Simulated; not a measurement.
**Run report: C2H3Se (charge +1), single-point calculation**

C2H3Se, charge +1, SMILES C[C+]=[Se], computed with RKS PBE0-D4/def2-TZVPP.

The geometry is a minimum found at another level. The geometry comes from this level: PBE0-D4/def2-TZVP.

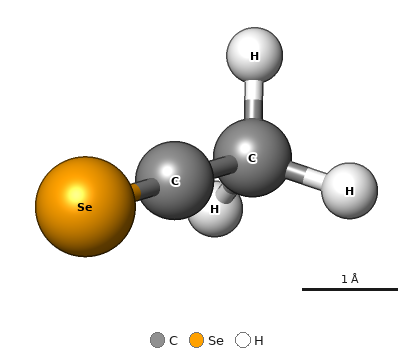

Fig. 1: The input geometry (ball-and-stick view, seen at a tilt). Bond lengths as drawn: C–C 1.41 Å, C–H 1.10 Å and C–Se 1.62 Å.

Key numbers:

```csv
quantity,value
outcome,converged
total energy,−67453.8939 eV
mean-field energy,−67453.8257 eV
dispersion energy,−0.0682 eV
SCF solution under orbital rotations,stable
HOMO,−15.26 eV
LUMO,−8.62 eV
hardware,"2 threads of Arm Neoverse V2, 23 GiB of memory available, shared host"
wall time,2 s (CPU time 3.9 s)
peak memory,0.28 GiB
```

The input:
```yaml
crystal:
  periodic: [false, false, false]
  atoms:
    - {symbol: C, position_ang: [-0.330062, 0.369047, -0.252545]}
    - {symbol: C, position_ang: [0.510059, -0.570290, 0.390310]}
    - {symbol: Se, position_ang: [1.473303, -1.647315, 1.127298]}
    - {symbol: H, position_ang: [-1.179361, -0.149086, -0.718842]}
    - {symbol: H, position_ang: [0.235063, 0.904404, -1.027935]}
    - {symbol: H, position_ang: [-0.709002, 1.093249, 0.481714]}
basis:
  gaussian: {orbitals: def2-TZVPP}
total_charge: 1
hamiltonian: {xc: pbe0, dispersion: d4}
output: {orbitals: {seedname: orbitals}}
```

Launched with:
```bash
dft run in.yaml --threads 2 --pin off --events-out ev --progress --plain --max-ram 4352MiB
```

Output:
```
Functional definition: PBE0
  name "PBE0"
  cite "Adamo & Barone, J. Chem. Phys. 110, 6158 (1999) doi:10.1063/1.478522"
  cite "Perdew, Burke & Ernzerhof, Phys. Rev. Lett. 77, 3865 (1996) doi:10.1103/PhysRevLett.77.3865"
  parent pbe
  parameter a = 0.25
  parameter kappa = 0.804
  parameter beta = 0.06672455060314922
  exchange = (1 - a)*pbe_x(kappa = kappa, mu = beta*pi^2/3) + a*exact_x
  correlation = pbe_c(beta = beta)
949 factors; their error is unknown
mean field evaluation 1: about -67428.5227 eV, gradient 1.0e2 eV
mean field evaluation 2: about -67366.2942 eV, gradient 1.7e2 eV
mean field evaluation 4: about -67453.3264 eV, gradient 6.9e0 eV
mean field evaluation 8: about -67453.4121 eV, gradient 1.2e-1 eV
mean field evaluation 16: about -67453.8256 eV, gradient 8.5e-5 eV
mean field -67453.82564885 eV, -2478.8823707500 hartree, gradient 8.5e-5 eV, S^2 0.000000; 0 other end points of the search recorded, 0 dependent functions left out
reference -67453.82567360 eV, -2478.8823716597 hartree; 24, 24 occupied and 128, 128 virtual orbitals, 949 factors
Total energy: -67453.89391012 eV, -2478.8848793056 hartree
```

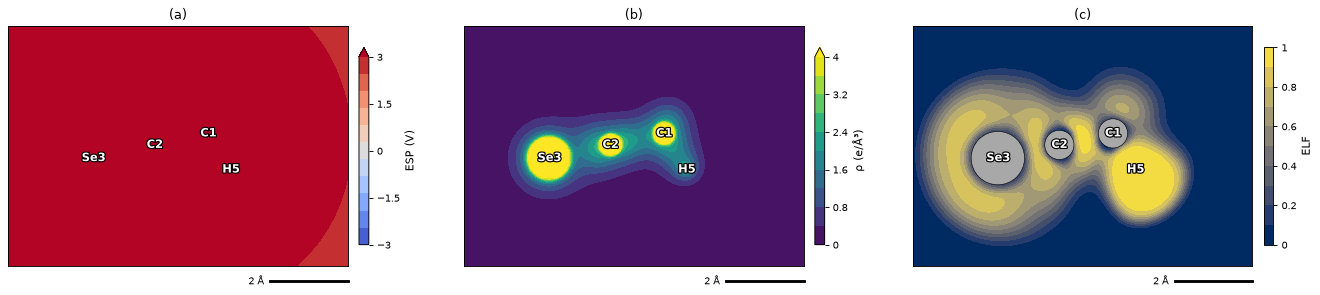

Fig. 2: (a) molecular electrostatic potential; (b) electron density; (c) ELF on the plane of atoms C2, C1 and H5. Grey discs, where drawn, cover atomic cores. The section cuts through C, Se and H sites. C–Se (1.62 Å): ρ at the midpoint is about 1.6 e/Å³; the ELF peaks at about 0.85 between the atoms. C–H (1.10 Å): ρ at the midpoint is about 2 e/Å³; the ELF climbs to about 1 towards the hydrogen, as it does in any bond to H (a covalent bond by its length). The potential has no marked negative region in this plane.

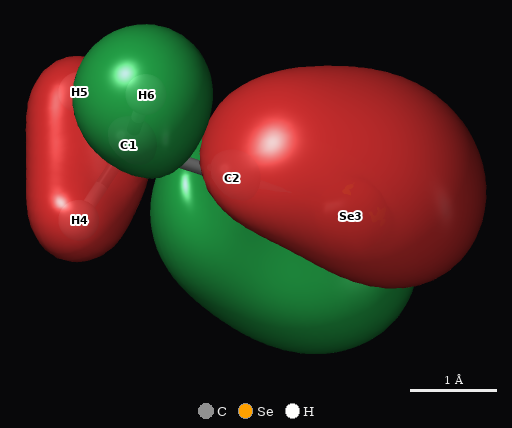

Fig. 3: The HOMO at ±0.08 Å⁻³ᐟ² (green and red are the two phases), seen at a tilt. Its energy is −15.26 eV.

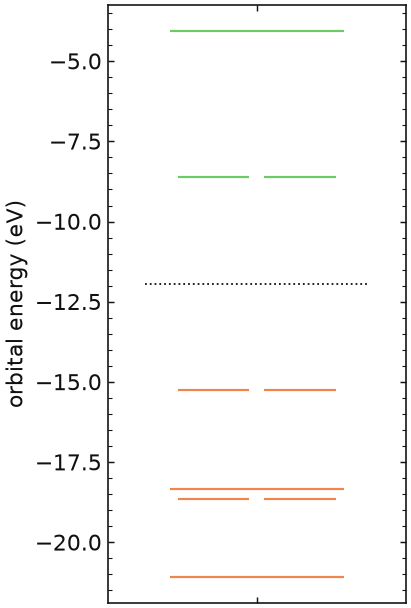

Fig. 4: Orbital energies near the frontier; the dotted line parts filled from empty levels, and levels within 0.02 eV of each other stand side by side. Highest filled −15.26 eV, lowest empty −8.62 eV, 6.64 eV apart.
